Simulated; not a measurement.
# V_Mg-V_O (+1) in a 54-atom cell of MgO (Fm-3m), part 2 of 2

Aim: the structure, spin and electronic states of V_Mg-V_O in MgO (Fm-3m) with charge +1. The model is a cell of 54 host atoms with 1 Mg and 1 O taken out.

Plane-wave PAW DFT, r2SCAN; relaxation and single points of a defect supercell at fixed charge in a uniform background.

So far: Starting point; Relaxing the atoms, r2SCAN.

## Step 2: Relaxing the atoms, r2SCAN (continued)

Level of this step: plane-wave PAW DFT, r2SCAN; relaxation of all atoms of a defect supercell at fixed charge in a uniform background.

Relaxation path:

| step | energy less that of the first step (eV) | largest force component (eV/Å) |
| --- | --- | --- |
| 1 | 0.0000 | 3.1193 |
| 2 | -2.6547 | 0.8349 |
| 3 | -3.2127 | 0.5749 |
| 4 | -3.2734 | 0.1334 |
| 5 | -3.2680 | 0.2552 |
| 6 | -3.2800 | 0.0364 |
| 7 | -3.2804 | 0.0053 |

Relaxation step 5 was tried and not accepted.

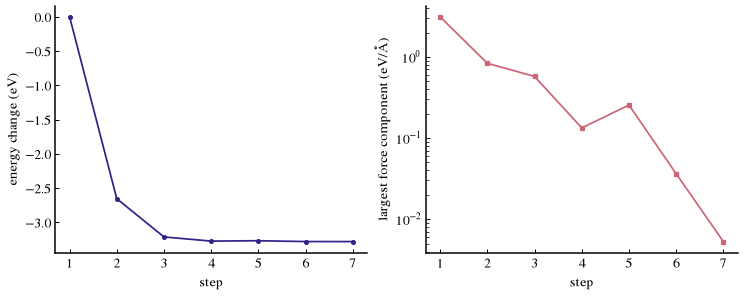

Energy and largest force along the relaxation.

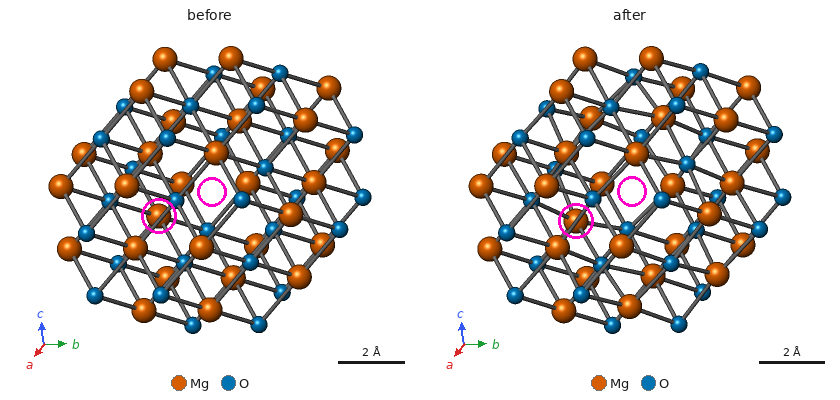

Before and after: the atoms that start within 5 Å of the centre. Mg44, which moves most, is ringed if it is among them. A ring with no atom in it marks the empty centre.

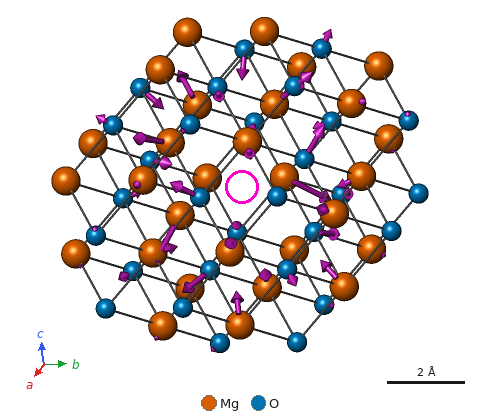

Displacements in the relaxation from the typed sites near the centre, exaggerated, the mean shift taken out; the longest in the cell stands for 0.19 Å. A ring marks the centre wherever it is empty.

The atoms that moved most (Å, from the sites as typed, ahead of the random displacement, the mean shift of all atoms taken out):

| atom | dx | dy | dz | length |
| --- | --- | --- | --- | --- |
| Mg44 | -0.181 | -0.001 | 0.049 | 0.188 |
| Mg32 | -0.001 | -0.180 | 0.049 | 0.187 |
| Mg34 | 0.177 | 0.000 | 0.033 | 0.180 |
| Mg46 | -0.001 | 0.176 | 0.032 | 0.179 |
| Mg28 | 0.002 | 0.002 | -0.148 | 0.148 |
| O43 | -0.129 | -0.001 | -0.029 | 0.132 |
| O31 | -0.001 | -0.127 | -0.029 | 0.130 |
| O33 | 0.123 | 0.005 | -0.024 | 0.125 |

The largest force component ends at 0.0053 eV/Å, within the tolerance of 0.02 eV/Å. The energy fell by 3.28 eV, counted from the randomly displaced start.

Neighbours of the ideal centre at the end:

| atom | distance (Å) |
| --- | --- |
| O31 | 2.450 |
| O33 | 2.451 |
| O45 | 2.454 |
| O43 | 2.457 |
| Mg32 | 2.487 |
| Mg44 | 2.493 |
| Mg34 | 2.493 |
| Mg46 | 2.498 |

## Step 3: Single point on the relaxed structure

Defect states can disperse in a cell of this size, so the energy is taken again at a 2×2×2 shifted mesh, on the relaxed structure. This run also reports how far each state near the gap is spread, and the spin density at the nuclei.

The sampling is now a 2×2×2 shifted mesh.

File qp1_M1.point/input.yaml:

```yaml
crystal:
  checkpoint: "../qp1_M1.relax.run"
  host: checkpoint
total_charge: 1
basis:
  ecutwfc: 500
  xc_grid: 2
hamiltonian:
  xc: r2scan
kpoints:
  mp_grid: { grid: [2, 2, 2], shift: [0.5, 0.5, 0.5] }
magnetization:
  spin_polarized: true
  initial_magnetization: 1
  spin_locking: { lock_magnetization: hard }
scf:
  occupations: { method: fermi_dirac, width: 0.01 }
  max_iter: 80
output:
  forces: true
  eigenvalues: true
  charged_corrections:
    epsilon: 3.23
    static_epsilon: 10.09
    defect_position: [0.583333, 0.583333, 0.416667]
  eigenstates: { localisation: true }
  populations: true
  efg: {}
  band_densities: [{ bands: [v1, v1] }, { bands: [c1, c1] }]
  write_density: true
  write_potential: true
  volumetric_format: npy
checkpoint:
  read: "../qp1_M1.relax.run"
  write: "../qp1_M1.point.run"
  compress: false
  write_wavefunctions: false
  write_every: 100000
```

On the command line:

```console
$ dft run input.yaml --threads 4 --pin off --max-ram 7536MiB --backend cpu --events-out ev --progress --plain --runs-dir out
```

Numbers of over 12 decimals in the logs are rounded to 6 here.

Log:

```text
[...]
crystal.checkpoint: the structure is that of <dir>, a `relax` run, at its step 7: its result, under r2scan at a charge of 1 e; 52 atoms read, 0 with a starting moment; crystal.structure_sha256 for this input is
[...]
Crystal: 52 atoms, lattice volume = 501.666 Å³
Basis set: ecut = 500 eV, 12675 PW (Γ), exchange–correlation on 144×144×144 points (8 copies of the dense FFT grid, shifted against one another)
Bands: 260, of which v1, the nominal top of the filled ones, is band 208 counted from 1 (207 counted from 0)
Symmetry: 1 space group operations
[...]
k-points: 4 of 8 (time reversal used)
[...]
Stability of the state it starts from, as read at its close in the collinear treatment: not read, because the mixer in use, unlike msr1, does not test its closes by its own steps (another_mixer); its run was given moments
Starting moments: Σ|m| = 1 μB on 52 of 52 sites; this step starts from the density that it was given
[...]
SCF iter  16: F=-64959.923290 eV  HF=-64959.923290 eV  |F-HF|=1.19e-9  |Δ(HF+E_count)|=   6.96e-9  Δρ=7.12e-7 (↑4.64e-7 ↓7.12e-7)  dr2=5.17e-9  dr2_τ=8.14e-11  dr2_m=2.84e-10  M=1.000 μB ∫|m|=1.137 μB  ethr=5.60e-12  ⟨swp⟩=7.0  Hψ=9683  notcnv=0
SCF 1 converged in 16 iterations: F = -64959.923290 eV  dr2 = 5.17e-9
[...]
this state was not tested for a lower state beside it, because the mixer in use, unlike msr1, does not test its closes by its own steps (another_mixer; see scf.mixing.algorithm and scf.lower_state_search)
SCF converged after 16 iterations
Magnetization: 1.0000 μB (208.0000 up, 207.0000 down)
Absolute magnetization: 1.1370 μB (∫|ρ↑−ρ↓|, with the PAW one-centre terms)
[...]
Per-site moments (μB) at R_I (Å): [(0.00108339, 0.843793), (0.017948, 0.862684), (-0.000238936, 0.862684), [... 49 left out ...]
Free energy (F): -64959.923290 eV
[...]
Internal energy: -64959.919770 eV  (E = F + TS)
E sigma→0 (E₀):  -64959.921530 eV
Entropy (-TS):   -0.003520 eV (-0.068 meV/atom)
Fermi energy:    7.377098 (↑ 8.992831, ↓ 7.377098) eV
[...]
--- Forces (eV/Å), atoms counted from 1 ---
  atom   1  Mg    -0.08620947    -0.08390150    -0.11897276
  atom   2  O     -0.00592123    -0.01505886    -0.00268058
  [... 18 atoms left out ...]
  atom  21  Mg     0.04068790     0.04633978     0.03395760
  [... 9 atoms left out ...]
  atom  31  O      0.02993610     0.10369137    -0.01302874
  atom  32  Mg     0.00457467     0.01331308    -0.11274956
  atom  33  O     -0.09670441    -0.11197709    -0.01277629
  atom  34  Mg     0.05920418     0.02572097    -0.01060781
  [... 8 atoms left out ...]
  atom  43  O      0.11089768     0.03383523    -0.01341006
  atom  44  Mg     0.01825164     0.00571435    -0.11696154
  atom  45  O     -0.11360948    -0.08544342    -0.01093144
  atom  46  Mg     0.02686674     0.06069691     0.00156659
  [... 1 atom left out ...]
  atom  48  Mg    -0.11965925    -0.12248756     0.01304875
  [... 4 atoms left out ...]
  max |Σ_I F_I| component: 2.95e-2 eV/Å
--- PAW observables at the nuclei: V_zz in 10²¹ V/m², potentials from the cell's mean, atoms counted from 1 ---
  [... 40 lines on atoms farther from the defect left out ...]
  atom  21  Mg V_zz =    -0.347101   η = 0.5574   by run symmetry: allowed
            electrostatic potential = -1105.295872 V   contact ρ = 7781.959414 e/Å³   contact ρ_s (e/Å³): all electrons -0.026182, valence -0.025613
  [... 18 lines on atoms farther from the defect left out ...]
  atom  31  O  V_zz =    +1.089947   η = 0.4678   by run symmetry: allowed
[...]
atom  32  Mg V_zz =    +1.800187   η = 0.4730   by run symmetry: allowed
[...]
atom  33  O  V_zz =    -1.701593   η = 0.8300   by run symmetry: allowed
[...]
atom  34  Mg V_zz =    +1.848275   η = 0.2849   by run symmetry: allowed
[...]
atom  43  O  V_zz =    +1.095743   η = 0.4380   by run symmetry: allowed
[...]
atom  44  Mg V_zz =    +1.800437   η = 0.4723   by run symmetry: allowed
[...]
atom  45  O  V_zz =    -1.760721   η = 0.8932   by run symmetry: allowed
[...]
atom  46  Mg V_zz =    +1.845984   η = 0.2877   by run symmetry: allowed
[...]
atom  48  Mg V_zz =    -0.390401   η = 0.5455   by run symmetry: allowed
[...]
--- Charged-cell corrections in eV (Makov–Payne, q = +1.000 e, ε = 3.230 of the electrons, 10.090 with the ions) ---
[...]
E_corr1          = +0.810253  (monopole, q²α_M/2εL)
  F Makov-Payne    = n/a  (the rows are of the electrons' constant alone; dft place-levels tells what screens the charge)
[...]
--- Band table (eV; the first three rows and the last of 8) ---
[...]
[... further k-points left out ...]
--- Löwdin populations: 52 sites ---
  site symbol       q [e]    m [muB]
     0     Mg      8.4248    -0.0048
     1      O      7.4020     0.0196
  [... 18 atoms left out ...]
    20     Mg      8.4306    -0.0018
  [... 9 atoms left out ...]
    30      O      7.3835     0.0632
    31     Mg      8.4413    -0.0010
    32      O      7.3430     0.1272
    33     Mg      8.4407    -0.0016
  [... 8 atoms left out ...]
    42      O      7.3841     0.0625
    43     Mg      8.4413    -0.0010
    44      O      7.3403     0.1312
    45     Mg      8.4407    -0.0016
  [... 1 atom left out ...]
    47     Mg      8.4312    -0.0014
  [... 4 atoms left out ...]
  spilling = 0.008578 (of n_electrons = 415.000000)
--- Band densities, each state counted as filled ---
  window                                       electrons  max residual (eV)  cut levels
  bands: [v1, v1]                    1.000000 + 1.000000             2.1e-4           0
  bands: [c1, c1]                    1.000000 + 1.000000             4.2e-4           0
```

Run time: 2.9 min. Hardware: 4 threads of Arm Neoverse V2, shared host; peak memory 3.8 GiB.

The column dr2 measures how far the density is from self-consistency, as an energy; F and HF (Harris–Foulkes) agree once it is small.

Under r2SCAN at a 2×2×2 shifted mesh the largest force component on this structure is 0.19 eV/Å, so it isn't at rest in these settings.

From eigenstates.tsv, first k-point; energies on the run's zero. The participation number counts the atoms that a state is spread over, of 52; bands count from 0.

| spin | band | energy (eV) | occupation | participation | largest share on | share |
| --- | --- | --- | --- | --- | --- | --- |
| down | 201 | 6.919 | 1.00 | 12.3 | O35 | 0.17 |
| down | 202 | 6.944 | 1.00 | 22.0 | O31 | 0.07 |
| down | 203 | 6.972 | 1.00 | 15.6 | O47 | 0.11 |
| down | 204 | 7.114 | 1.00 | 14.2 | O49 | 0.14 |
| down | 205 | 7.313 | 1.00 | 8.3 | O31 | 0.22 |
| down | 206 | 7.373 | 0.59 | 7.6 | O33 | 0.23 |
| down | 207 | 7.482 | 0.00 | 5.7 | O49 | 0.38 |
| down | 208 | 10.783 | 0.00 | 11.8 | Mg28 | 0.13 |
| down | 209 | 13.883 | 0.00 | 50.3 | Mg28 | 0.03 |
| down | 210 | 15.095 | 0.00 | 30.8 | Mg34 | 0.07 |
| down | 211 | 15.408 | 0.00 | 16.8 | Mg46 | 0.10 |
| up | 202 | 6.844 | 1.00 | 23.2 | O43 | 0.08 |
| up | 203 | 6.907 | 1.00 | 15.3 | O47 | 0.14 |
| up | 204 | 6.907 | 1.00 | 18.4 | O31 | 0.13 |
| up | 205 | 7.096 | 1.00 | 11.2 | O33 | 0.14 |
| up | 206 | 7.156 | 1.00 | 25.0 | O35 | 0.07 |
| up | 207 | 7.213 | 1.00 | 15.6 | O31 | 0.13 |
| up | 208 | 10.772 | 0.00 | 11.7 | Mg28 | 0.13 |
| up | 209 | 13.863 | 0.00 | 50.3 | Mg28 | 0.03 |
| up | 210 | 15.083 | 0.00 | 31.1 | Mg34 | 0.07 |
| up | 211 | 15.398 | 0.00 | 16.9 | Mg46 | 0.10 |
| up | 212 | 15.668 | 0.00 | 29.6 | Mg28 | 0.09 |

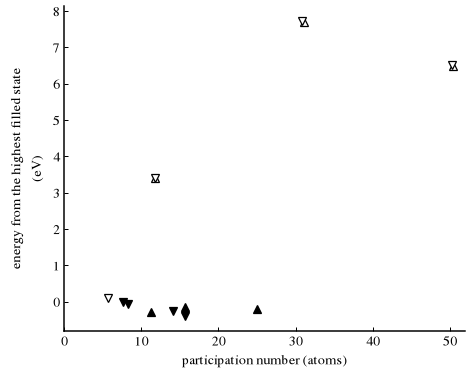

States next to the filling edge at the first k-point: energy against spread. Filled marks are occupied, open marks empty; triangles up and down are the spins.

Valence electrons by atom (Löwdin), nearest atoms first, with the excess over far atoms of the same element, which can also hold differences between inequivalent host sites (the log counts sites from 0):

| atom | distance from the centre (Å) | electrons | excess |
| --- | --- | --- | --- |
| O31 | 2.45 | 7.384 | -0.020 |
| O33 | 2.45 | 7.343 | -0.061 |
| O45 | 2.45 | 7.340 | -0.063 |
| O43 | 2.46 | 7.384 | -0.020 |
| Mg32 | 2.49 | 8.441 | 0.005 |
| Mg44 | 2.49 | 8.441 | 0.005 |
| Mg34 | 2.49 | 8.441 | 0.004 |
| Mg46 | 2.50 | 8.441 | 0.004 |

The largest moments in the atoms' spheres: O49 0.29, O45 0.12, O33 0.11, O31 0.06, O43 0.05, O41 0.05 μB.

Isotropic hyperfine couplings from the contact spin densities (Fermi contact term with core polarisation, no dipolar part), the largest:

| atom | isotope | distance from the centre (Å) | contact spin density (e/Å³) | A (MHz) |
| --- | --- | --- | --- | --- |
| O49 | 17O | 3.22 | 0.323 | -29.0 |
| O45 | 17O | 2.45 | 0.117 | -10.5 |
| O33 | 17O | 2.45 | 0.113 | -10.1 |
| O31 | 17O | 2.45 | 0.0510 | -4.6 |
| O43 | 17O | 2.46 | 0.0500 | -4.5 |
| O41 | 17O | 4.39 | 0.0495 | -4.4 |
| O18 | 17O | 4.39 | 0.0493 | -4.4 |
| Mg1 | 25Mg | 5.29 | -0.0765 | 3.1 |
| O4 | 17O | 4.82 | 0.0265 | -2.4 |
| Mg15 | 25Mg | 3.73 | -0.0574 | 2.3 |

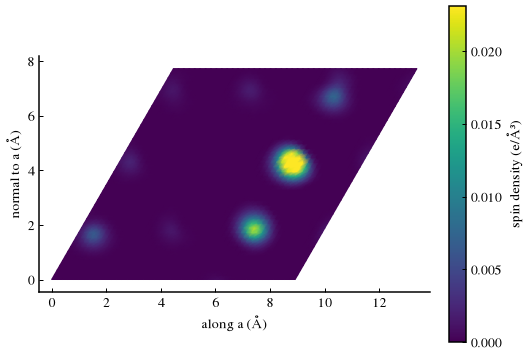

Spin density in the ac plane at fractional y = 0.583, through the centre.

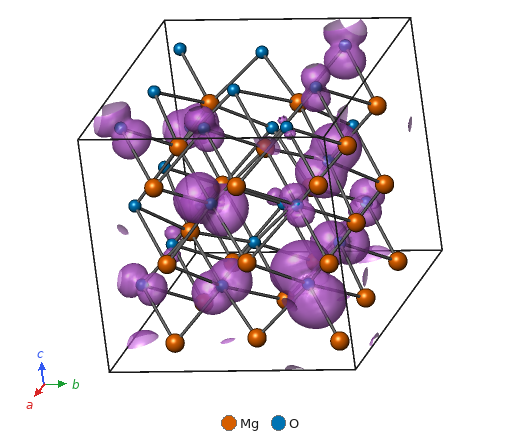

Surface of spin density = 0.014 e/Å³, which holds about 70 % of the integral of its size.

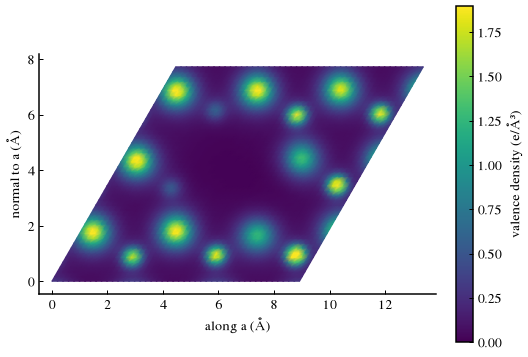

Valence density in the ac plane at fractional y = 0.583, through the centre. It is the smooth field of the valence electrons, not physical close to the nuclei.

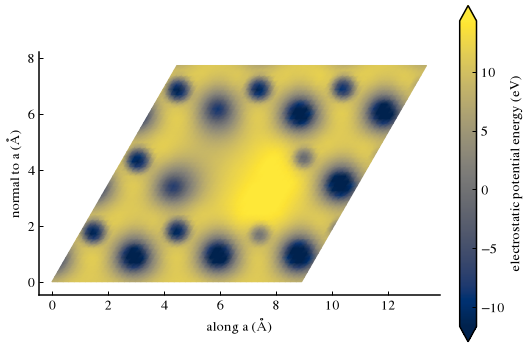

Electrostatic potential energy in the ac plane at fractional y = 0.583, through the centre. With pseudopotentials it is smooth inside the atoms' cores, unlike the true potential.

From the caveats of place-levels on the r2SCAN run of this state at a 2×2×2 shifted mesh, each cut to its opening words:

- charge +1 (1 μB): it parts from the run at its places by a charge that spreads by about 1.7 Å along one vector (1.3 Å or more is wide), by its potential at epsilon 3.23, taken [...]
- charge +1 (1 μB): a band-filling correction moves a carrier to the host's band edge, which changes its energy by -0.032 eV
- charge +1 (1 μB): its alignment with the host at atomic sites is doubtful: the cell is too small to show whether the defect's potential has decayed: take a larger one
- charge +1 (1 μB): the host's ions (past the first shell or, of a walk that freed a part, those that it held) aren't shown at rest: they stand up to 0.151 Å off their sites, 0.98 [...]
- charge +1 (1 μB): the far atoms show a dipole or second moment of the defect's charge, for which the correction takes or leaves out 2.586 eV: further moments aren't read, and [...]
- charge +1 (1 μB): flagged: stability check not made

## Step 4: What came out

| Quantity | Value |
| --- | --- |
| charge | +1 |
| total moment | 1.00 μB, locked in the input |
| energy gained in the first finished relaxation of this state as set up | 3.28 eV, from the randomly displaced start |
| largest displacement from the ideal sites | 0.19 Å |
| atoms nearest to the centre | O 2.45, O 2.45, O 2.45, O 2.46, Mg 2.49, Mg 2.49, Mg 2.49, Mg 2.50 Å |
| states at the filling edge | filled in part |
| largest moment in an atom's sphere | 0.29 μB on O49 |

In words: At charge +1 the cell relaxes by 3.28 eV from its start (a figure that depends in part on that start) in its first finished relaxation; after the last one (r2SCAN) atoms stand up to 0.19 Å from the ideal sites. place-levels (r2SCAN) holds charge +1 at 1 μB, and puts (+1/0) at -0.01 eV (with band filling) above the valence top, with a gap of 5.68 eV. The energy fell by 3.280 eV from the randomly displaced start; against the sites as typed, Mg44 ends farthest off, by 0.19 Å, once the mean shift is taken out. Against a neutral run at the same places, place-levels reads the difference in charge as wide (1.71 Å where it is widest against the cell, wide from 1.26 Å); the carrier so read can be that of either run. Under r2SCAN at a 2×2×2 shifted mesh, some levels at the filling edge are filled in part, under a smearing of 0.01 eV. Under r2SCAN at a 2×2×2 shifted mesh, the place-levels run that reads this state adds a band-filling term of -0.03 eV, which it does where it finds carriers beyond a band edge of the host. Keep in mind: the images are only 8.9 Å apart; r2SCAN makes the gap too small and tends to spread out bound carriers; force components of up to 0.19 eV/Å remain in a run at the final settings.

[Logs are printed without paths, hosts, clocks, repeated set-up lines and the standing remarks that a program may print on its own settings, such as how far it seeks lower states.]

[Hosts, paths, dates, database ids (printed as entryN), source tags and the programs' standing remarks are cut or masked in the printed files.]

[A defect's name tells the site on which it was built; relaxed atoms can leave that site.]

[For some hosts the program warned that the k-mesh of the response run may be too coarse for force constants and the static dielectric constant; such warnings are not shown here.]
